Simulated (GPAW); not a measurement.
## CdSe (Cadmoselite): what the settings do to the optical spectrum

How far do the settings move the optical read-outs of CdSe (Cadmoselite)? The cell comes from an older database entry, whose edges can differ from later determinations, mostly by under a per cent.

Program: GPAW 26.7.0. Level of theory: DFT, LDA, plane-wave PAW (GPAW data sets), scalar-relativistic, RPA, optical limit. Results are calculated unless marked as measured.

The database entry behind the starting cell differs from later determinations by our own check (inner coordinate of an old entry), so it need not match the best structure at ambient conditions.

### Step 1. The structure

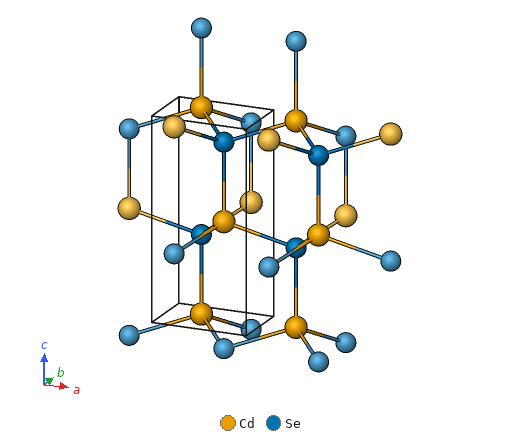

The starting structure, seen slightly off an axis (cadmium orange, selenium blue). 2×1×1 cells are drawn. Some periodic images of atoms are drawn too.

### Step 2. Ground state

The self-consistent density comes first; it also tells whether there is a gap, which decides the occupations and the need for a Drude term.

This step: DFT, LDA, plane-wave PAW (GPAW data sets), scalar-relativistic, ground state (GPAW 26.7.0).

gs.py reads:

```python
from ase import Atoms
from ase.dft.bandgap import bandgap
from gpaw import GPAW, PW, FermiDirac

atoms = Atoms(['Cd', 'Cd', 'Se', 'Se'],
              cell=[[4.300000000016, 0.000000000000, 0.000000000000],
                    [-2.150000000008, 3.723909236286, 0.000000000000],
                    [0.000000000000, 0.000000000000, 7.020000000000]],
              scaled_positions=[[0.666666666667, 0.333333333333, 0.500000000000],
                                [0.333333333333, 0.666666666667, 0.000000000000],
                                [0.666666666667, 0.333333333333, 0.885000000000],
                                [0.333333333333, 0.666666666667, 0.385000000000]],
              pbc=[True, True, True])
atoms.calc = GPAW(mode=PW(500), xc='LDA', kpts={'size': (6, 6, 3), 'gamma': True},
                  occupations=FermiDirac(0.05), maxiter=150, txt='gs.txt')
print('energy (eV)', atoms.get_potential_energy())
print('Fermi level (eV)', atoms.calc.get_fermi_level())
print('valence electrons', atoms.calc.get_number_of_electrons())
print('gap (eV)', bandgap(atoms.calc, output=None)[0])
print('direct gap (eV)', bandgap(atoms.calc, direct=True, output=None)[0])
atoms.calc.write('gs.gpw')
```

Started as:

```bash
OMP_NUM_THREADS=1 python gs.py
```

Numbers of over 12 decimals in the logs are rounded to 6 here.

Log:

```text
__  _  _
 | _ |_)|_||  |
 |__||  | ||/\| - 26.7.0

Versions:
  Python: 3.12.14
  ASE:    3.29.0
  Numpy:  2.5.5
  Scipy:  1.18.1
  Libxc:  7.0.0

Input parameters:
  mode=PW(ecut=500.0),
  kpts=MonkhorstPack(size=(6, 6, 3), gamma=True),
  maxiter=150,
  occupations=Occupations(name='fermi-dirac', width=0.05, fixmagmom=False),
  xc=XC(name='LDA')

Diagonalizing LCAO Hamiltonian
Converting LCAO to pw mode

            Se
[...]
|         10 |        -4.145 |     2.000 |
|         11 |        -3.870 |     2.000 |
[...]
|         24 |        10.177 |     0.000 |
|         25 |        10.779 |     0.000 |

Gap: 0.423 eV
Transition (v -> c):
  (s=0, k=0, n=17, [0.00, 0.00, 0.00]) -> (s=0, k=0, n=18, [0.00, 0.00, 0.00])
No difference between direct/indirect transitions

--- standard output ---
energy (eV) -13.873256
Fermi level (eV) 3.556990
valence electrons 36.0
gap (eV) 0.422823
direct gap (eV) 0.422823
[key lines of the parts left out:]
Converged in 9 steps
Free energy:     -13.873380
dipole moment: (0.000006, 0.000010, -18.484888)  # |e|*Ang
```

Wall time 18 s (1 thread of Arm Neoverse V2, shared host); peak memory 0.18 GiB.

Read-outs, printed or worked out from the files:

```
energy                 : -13.87 eV
Fermi energy           : 3.557 eV
gap on the k-mesh      : 0.4228 eV
direct gap on the mesh : 0.4228 eV
electrons              : 36
```

There is a gap, 0.42 eV on this mesh (points off the mesh can give less), so no carriers' term is needed.

### Step 3. Bands for the response

The response needs many more empty bands than the density does.

This step: DFT, LDA, plane-wave PAW (GPAW data sets), scalar-relativistic, bands at fixed density (GPAW 26.7.0).

nscf.py reads:

```python
from ase.dft.bandgap import bandgap
from gpaw import GPAW, FermiDirac

calc = GPAW('gs.gpw').fixed_density(kpts={'size': (12, 12, 6), 'gamma': True}, nbands=77, convergence={'bands': 71},
                                    occupations=FermiDirac(0.001), txt='nscf.txt')
print('gap (eV)', bandgap(calc, output=None)[0])
print('direct gap (eV)', bandgap(calc, direct=True, output=None)[0])
print('top band over the Fermi level (eV)', min(calc.get_eigenvalues(kpt=k)[70] for k in range(len(calc.get_ibz_k_points()))) - calc.get_fermi_level())
calc.write('full.gpw', mode='all')
```

Started as:

```bash
OMP_NUM_THREADS=1 python nscf.py
```

Log:

```text
Diagonalizing LCAO Hamiltonian
Converting LCAO to pw mode
convergence criteria:
- Maximum integral of absolute [eigenst]ate change: 4e-08 eV^2 / valence electron
maximum number of iterations: 150

SCF iterations
|iter     |      energy | eigst |  dens |
|iter:   1||             | +3.63 |       |
|iter:   2||             | +2.39 |       |
|iter:   3||             | +1.44 |       |
[...]
|iter:  20||             | -6.75 |       |
|iter:  21||             | -7.15 |       |
|iter:  22||             | -7.48c|       |
SCF steps: 22
  __  _  _
 | _ |_)|_||  |
 |__||  | ||/\| - 26.7.0

Versions:
  Python: 3.12.14
  ASE:    3.29.0
  Numpy:  2.5.5
  Scipy:  1.18.1
  Libxc:  7.0.0

Input parameters:
  mode=PW(ecut=500.0),
  convergence={'bands': 71},
  gpts=array([24, 24, 40]),
  kpts=MonkhorstPack(size=(12, 12, 6), gamma=True),
  maxiter=150,
  nbands=77,
  occupations=Occupations(name='fermi-dirac', width=0.001, fixmagmom=False),
  parallel={},
  xc=XC(name='LDA')

--- standard output ---
gap (eV) 0.422823
direct gap (eV) 0.422823
top band over the Fermi level (eV) 30.209731
```

Run time: 12 min. Hardware: 1 thread; peak memory 0.59 GiB.

### Step 4. Dielectric function, RPA

Transitions between filled and empty bands, summed over the zone, give the optical response, so mesh, band count and broadening shape it.

The induced potential is part of this response.

This step: DFT, LDA, plane-wave PAW (GPAW data sets), scalar-relativistic, RPA, optical limit (GPAW 26.7.0).

df.py reads:

```python
from gpaw.response.df import DielectricFunction

df = DielectricFunction('full.gpw', frequencies={'type': 'nonlinear', 'domega0': 0.03, 'omega2': 8},
                        ecut=80,
                        eta=0.1,
                        nbands=71,
                        txt='df.txt')
for direction in ['x', 'z']:
    df.get_dielectric_function(xc='RPA', direction=direction, filename=f'df_{direction}.csv')
```

Started as:

```bash
OMP_NUM_THREADS=1 python df.py
```

Log:

```text
Using integrator: PointIntegrator
NonLinearFrequencyDescriptor(from 0.000 to 45.857 eV, 454 points)
Nonperiodic BCs:  [False False False]
Using integrator: PointIntegrator
NonLinearFrequencyDescriptor(from 0.000 to 45.857 eV, 454 points)
Nonperiodic BCs:  [False False False]

Calculating chi0 body with:
    Ground state adapter containing:
    Number of spins: 1
    Number of kpoints: 864
    Number of irreducible kpoints: 100
    Number of completely occupied states: 18
    Number of partially occupied states: 18

    Linear response parametrization:
    q_c: [0.0, 0.0, 0.0]
[...]
Calculating chi0 optical extensions with:
    Ground state adapter containing:
    Number of spins: 1
    Number of kpoints: 864
    Number of irreducible kpoints: 100
    Number of completely occupied states: 18
    Number of partially occupied states: 18

    Linear response parametrization:
    Number of frequency points: 454
    Planewave cutoff: 80.0
    Number of bands: 71
    Number of planewaves: 185
    Broadening (eta): 0.1
Integrating chi0 head and wings.

Symmetries of q_c:
    Direct symmetries (Uq -> q): 6
    Indirect symmetries (TUq -> q): 6
In total 12 allowed symmetries.

100 groups of equivalent kpoints. 88.425926% reduction.

Integral kind: spectral function wings
```

It took 85 s on 1 thread; peak memory 0.99 GiB.

This step gave:

```
electronic dielectric constant ε∞, mean over x, y and z (by symmetry where fewer were run) : 10.64
centre of weight of the strongest loss peak in the window                                  : 15.16 eV
```

The Im ε has structure finer than the step of the table below, so its rows give means over 1 eV, whole bins alone (the curve runs from 0 to 25.0 eV). Peaks (eV: height): E ∥ x 0.4: 7.18, 1.1: 3.35, 1.6: 3.07, 3.1: 5.77, 4.2: 7.57, 4.7: 8.03, 6.1: 6.52; E ∥ z 0.4: 7.21, 1.1: 4.66, 3.8: 9.31, 4.2: 9.98, 4.7: 9.82, 6.1: 7.46, 7.6: 5.30.

Sum at mesh points, not converged in k; values under the direct gap are tails of Lorentzian lines. Table of Im ε by photon energy; means over each step:

| photon energy (eV) | E ∥ x | E ∥ z |
| --- | --- | --- |
| 1 | 1.77 | 2.13 |
| 2 | 2.50 | 2.41 |
| 3 | 4.25 | 3.62 |
| 4 | 6.65 | 8.22 |
| 5 | 6.21 | 5.18 |
| 6 | 5.56 | 5.63 |
| 7 | 4.99 | 4.70 |
| 8 | 3.72 | 3.67 |
| 9 | 2.33 | 2.19 |
| 10 | 1.49 | 1.52 |
| 11 | 1.32 | 1.15 |
| 12 | 0.884 | 0.865 |
| 13 | 0.716 | 0.764 |
| 14 | 0.716 | 0.815 |
| 15 | 0.583 | 0.645 |
| 16 | 0.475 | 0.489 |
| 17 | 0.472 | 0.427 |
| 18 | 0.457 | 0.390 |
| 19 | 0.407 | 0.374 |
| 20 | 0.391 | 0.412 |
| 21 | 0.401 | 0.424 |
| 22 | 0.338 | 0.374 |
| 23 | 0.323 | 0.318 |
| 24 | 0.310 | 0.322 |

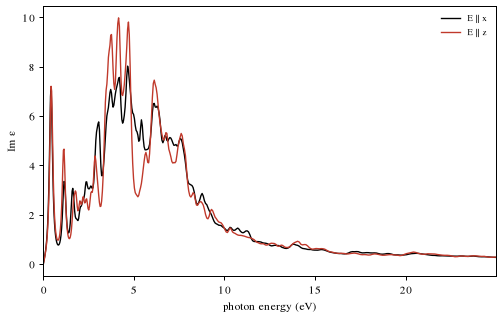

Im ε against photon energy.

### Step 5. Fewer bands

Transitions reach only as high as the empty bands summed, and the bands left out also lower the static response.

Changes to df.py since step 4:

```diff
@@ -5,5 +5,5 @@
                         eta=0.1,
-                        nbands=71,
+                        nbands=35,
                         txt='df.txt')
-for direction in ['x', 'z']:
+for direction in ['x']:
     df.get_dielectric_function(xc='RPA', direction=direction, filename=f'df_{direction}.csv')
```

Started as:

```bash
OMP_NUM_THREADS=1 python df.py
```

Log:

```text
Using integrator: PointIntegrator
NonLinearFrequencyDescriptor(from 0.000 to 28.364 eV, 384 points)
Nonperiodic BCs:  [False False False]
Using integrator: PointIntegrator
NonLinearFrequencyDescriptor(from 0.000 to 28.364 eV, 384 points)
Nonperiodic BCs:  [False False False]

Calculating chi0 body with:
    Ground state adapter containing:
    Number of spins: 1
    Number of kpoints: 864
    Number of irreducible kpoints: 100
    Number of completely occupied states: 18
    Number of partially occupied states: 18

    Linear response parametrization:
    q_c: [0.0, 0.0, 0.0]
[...]
Calculating chi0 optical extensions with:
    Ground state adapter containing:
    Number of spins: 1
    Number of kpoints: 864
    Number of irreducible kpoints: 100
    Number of completely occupied states: 18
    Number of partially occupied states: 18

    Linear response parametrization:
    Number of frequency points: 384
    Planewave cutoff: 80.0
    Number of bands: 35
    Number of planewaves: 185
    Broadening (eta): 0.1
Integrating chi0 head and wings.

Symmetries of q_c:
    Direct symmetries (Uq -> q): 6
    Indirect symmetries (TUq -> q): 6
In total 12 allowed symmetries.

100 groups of equivalent kpoints. 88.425926% reduction.

Integral kind: spectral function wings
```

Run time: 37 s. Hardware: 1 thread; peak memory 0.87 GiB.

Numbers from this step:

| Property | Result |
| --- | --- |
| electronic dielectric constant ε∞ along x | 10.53 |

The runs together. The Im ε by photon energy; read off at these points:

```
photon energy (eV)  base run  fewer bands
               0.0         0            0
               0.4      6.82         6.82
               1.0      1.36         1.36
               2.0      2.12         2.10
               3.0      5.61         5.56
               3.7      7.02         6.93
               4.0      6.99         6.90
               4.2      7.57         7.48
               4.7      7.86         7.74
               5.0      6.01         5.90
               6.0      5.93         5.63
               6.1      6.51         6.21
               7.0      5.13         4.95
               8.0      3.33         3.46
               9.0      2.43         2.60
              10.0      1.45         1.57
              11.0      1.28            -
              12.0     0.898            -
              13.0     0.753            -
              14.0     0.768            -
              15.0     0.569            -
              16.0     0.463            -
              17.0     0.497            -
              18.0     0.460            -
              19.0     0.427            -
              20.0     0.379            -
              21.0     0.399            -
              22.0     0.338            -
              23.0     0.329            -
              24.0     0.307            -
```

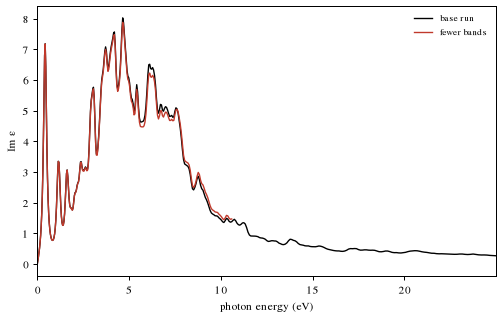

Im ε against photon energy.

ε∞ along x goes from 10.6 to 10.5, at about the same cost with the bands' step included (this step alone took 37 s, against 85 s). The two runs hold different numbers of directions, so their times don't compare closely.

### Step 6. Local-field cutoff, 20 eV

The size of the dielectric matrix is changed.

df.py reads:

```python
from gpaw.response.df import DielectricFunction

df = DielectricFunction('full.gpw', frequencies={'type': 'nonlinear', 'domega0': 0.03, 'omega2': 8},
                        ecut=20,
                        eta=0.1,
                        nbands=71,
                        txt='df.txt')
for direction in ['z']:
    df.get_dielectric_function(xc='RPA', direction=direction, filename=f'df_{direction}.csv')
```

Started as:

```bash
OMP_NUM_THREADS=1 python df.py
```

Log:

```text
Using integrator: PointIntegrator
NonLinearFrequencyDescriptor(from 0.000 to 45.857 eV, 454 points)
Nonperiodic BCs:  [False False False]
Using integrator: PointIntegrator
NonLinearFrequencyDescriptor(from 0.000 to 45.857 eV, 454 points)
Nonperiodic BCs:  [False False False]

Calculating chi0 body with:
    Ground state adapter containing:
    Number of spins: 1
    Number of kpoints: 864
    Number of irreducible kpoints: 100
    Number of completely occupied states: 18
    Number of partially occupied states: 18

    Linear response parametrization:
    q_c: [0.0, 0.0, 0.0]
[...]
Calculating chi0 optical extensions with:
    Ground state adapter containing:
    Number of spins: 1
    Number of kpoints: 864
    Number of irreducible kpoints: 100
    Number of completely occupied states: 18
    Number of partially occupied states: 18

    Linear response parametrization:
    Number of frequency points: 454
    Planewave cutoff: 20.0
    Number of bands: 71
    Number of planewaves: 23
    Broadening (eta): 0.1
Integrating chi0 head and wings.

Symmetries of q_c:
    Direct symmetries (Uq -> q): 6
    Indirect symmetries (TUq -> q): 6
In total 12 allowed symmetries.

100 groups of equivalent kpoints. 88.425926% reduction.

Integral kind: spectral function wings
```

Run time: 71 s. Hardware: 1 thread; peak memory 0.3 GiB.

Numbers from this step:

| Item | Value |
| --- | --- |
| main peak of Im epsilon, E along z | 4.130 eV |
| centre of weight of the main loss peak, E along z | 14.85 eV |
| electronic dielectric constant ε∞ along z | 10.85 |

The local-field cutoff is low, so local fields may not be converged.

The Im ε has structure finer than the step of the table below, so its rows give means over 2 eV, whole bins alone (the curve runs from 0 to 25.0 eV). Peaks (eV: height): base run 0.4: 7.21, 1.1: 4.66, 3.8: 9.31, 4.2: 9.98, 4.7: 9.82, 6.1: 7.46, 7.6: 5.30; local-field cutoff, 20 eV 0.4: 7.28, 1.1: 4.78, 2.9: 4.74, 3.7: 9.79, 4.1: 9.98, 4.7: 9.11, 6.1: 7.52.

The runs together. Im ε against photon energy; means over each step:

| photon energy (eV) | base run | local-field cutoff, 20 eV |
| --- | --- | --- |
| 2 | 2.64 | 2.80 |
| 4 | 6.92 | 7.01 |
| 6 | 4.84 | 4.78 |
| 8 | 3.51 | 3.48 |
| 10 | 1.57 | 1.59 |
| 12 | 0.909 | 0.913 |
| 14 | 0.754 | 0.765 |
| 16 | 0.507 | 0.520 |
| 18 | 0.395 | 0.416 |
| 20 | 0.409 | 0.454 |
| 22 | 0.369 | 0.395 |

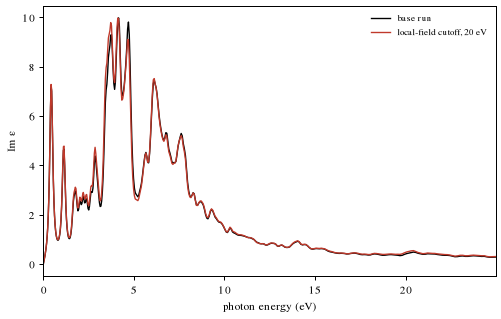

Im ε, plotted against photon energy.

ε∞ along z goes from 10.7 to 10.8, at about the same cost with the bands' step included (this step alone took 71 s, against 85 s). The two runs hold different numbers of directions, so their times don't compare closely.

### Step 7. Long-range kernel, α = 0.1 with scissors of 1 eV

The long-range kernel −α/q² adds an attraction of electron and hole with one typed parameter; it suits continuum excitons, not bound series.

This step: DFT, LDA, plane-wave PAW (GPAW data sets), scalar-relativistic, linear-response TDDFT with the long-range kernel, α = 0.1, optical limit (GPAW 26.7.0).

df.py reads:

```python
from gpaw.response.df import DielectricFunction

df = DielectricFunction('full.gpw', frequencies={'type': 'nonlinear', 'domega0': 0.03, 'omega2': 8},
                        ecut=80,
                        eta=0.1,
                        nbands=71,
                        eshift=1,
                        txt='df.txt')
for direction in ['x']:
    df.get_dielectric_function(xc='LR0.1', direction=direction, filename=f'df_{direction}.csv')
```

Started as:

```bash
OMP_NUM_THREADS=1 python df.py
```

Log:

```text
Using integrator: PointIntegrator
NonLinearFrequencyDescriptor(from 0.000 to 45.857 eV, 454 points)
Nonperiodic BCs:  [False False False]
Using integrator: PointIntegrator
NonLinearFrequencyDescriptor(from 0.000 to 45.857 eV, 454 points)
Nonperiodic BCs:  [False False False]

Calculating chi0 body with:
    Ground state adapter containing:
    Number of spins: 1
    Number of kpoints: 864
    Number of irreducible kpoints: 100
    Number of completely occupied states: 18
    Number of partially occupied states: 18

    Linear response parametrization:
    q_c: [0.0, 0.0, 0.0]
[...]
Calculating chi0 optical extensions with:
    Ground state adapter containing:
    Number of spins: 1
    Number of kpoints: 864
    Number of irreducible kpoints: 100
    Number of completely occupied states: 18
    Number of partially occupied states: 18

    Linear response parametrization:
    Number of frequency points: 454
    Planewave cutoff: 80.0
    Number of bands: 71
    Number of planewaves: 185
    Broadening (eta): 0.1
Integrating chi0 head and wings.

Symmetries of q_c:
    Direct symmetries (Uq -> q): 6
    Indirect symmetries (TUq -> q): 6
In total 12 allowed symmetries.

100 groups of equivalent kpoints. 88.425926% reduction.

Integral kind: spectral function wings
```

The job ended after 82 s (1 thread; peak memory 0.99 GiB).

Read-outs, printed or worked out from the files:

- electronic dielectric constant ε∞ along x: 7.297
- main peak of Im epsilon, first axis: 5.659 eV
- centre of weight of the strongest loss peak in the window: 16.54 eV

The Im ε has structure finer than the step of the table below, so its rows give means over 1 eV, whole bins alone (the curve runs from 0 to 25.0 eV). Peaks (eV: height): base run 0.4: 7.18, 1.1: 3.35, 1.6: 3.07, 3.1: 5.77, 4.2: 7.57, 4.7: 8.03, 6.1: 6.52; long-range kernel, α = 0.1 with scissors of 1 eV 1.4: 8.04, 2.2: 3.71, 2.6: 3.38, 4.0: 6.30, 5.2: 7.94, 5.7: 8.37, 7.1: 6.69.

The runs together. Table of Im ε by photon energy; means over each step:

| photon energy (eV) | base run | long-range kernel, α = 0.1 with scissors of 1 eV |
| --- | --- | --- |
| 1 | 1.77 | 1.81 |
| 2 | 2.50 | 1.99 |
| 3 | 4.25 | 2.78 |
| 4 | 6.65 | 4.72 |
| 5 | 6.21 | 7.11 |
| 6 | 5.56 | 6.35 |
| 7 | 4.99 | 5.63 |
| 8 | 3.72 | 4.94 |
| 9 | 2.33 | 3.62 |
| 10 | 1.49 | 2.28 |
| 11 | 1.32 | 1.47 |
| 12 | 0.884 | 1.31 |
| 13 | 0.716 | 0.879 |
| 14 | 0.716 | 0.714 |
| 15 | 0.583 | 0.715 |
| 16 | 0.475 | 0.583 |
| 17 | 0.472 | 0.478 |
| 18 | 0.457 | 0.475 |
| 19 | 0.407 | 0.461 |
| 20 | 0.391 | 0.411 |
| 21 | 0.401 | 0.395 |
| 22 | 0.338 | 0.405 |
| 23 | 0.323 | 0.342 |
| 24 | 0.310 | 0.326 |

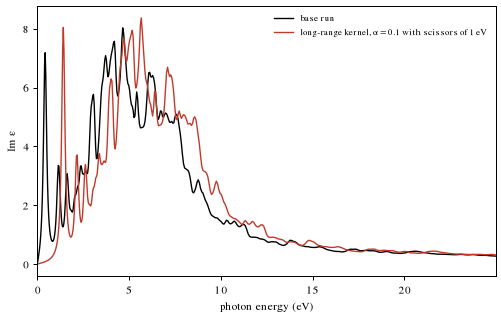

Im ε, plotted against photon energy.

ε∞ along x goes from 10.6 to 7.30 and the centre of weight of the strongest loss peak goes from 15.2 to 16.5 eV, at about the same cost with the bands' step included (this step alone took 82 s, against 85 s). Kernel and scissors change together here, so their effects are mixed. The two runs hold different numbers of directions, so their times don't compare closely.

(Continued in part 2 of 2.)

[Machine, clock and banner lines and Python warnings are left out of the logs.]

[Logs are printed without paths, hosts, clocks, repeated set-up lines and the standing remarks that a program may print on its own settings, such as how far it seeks lower states.]

[Hosts, paths, dates, database ids (printed as entryN), source tags and the programs' standing remarks are cut or masked in the printed files.]
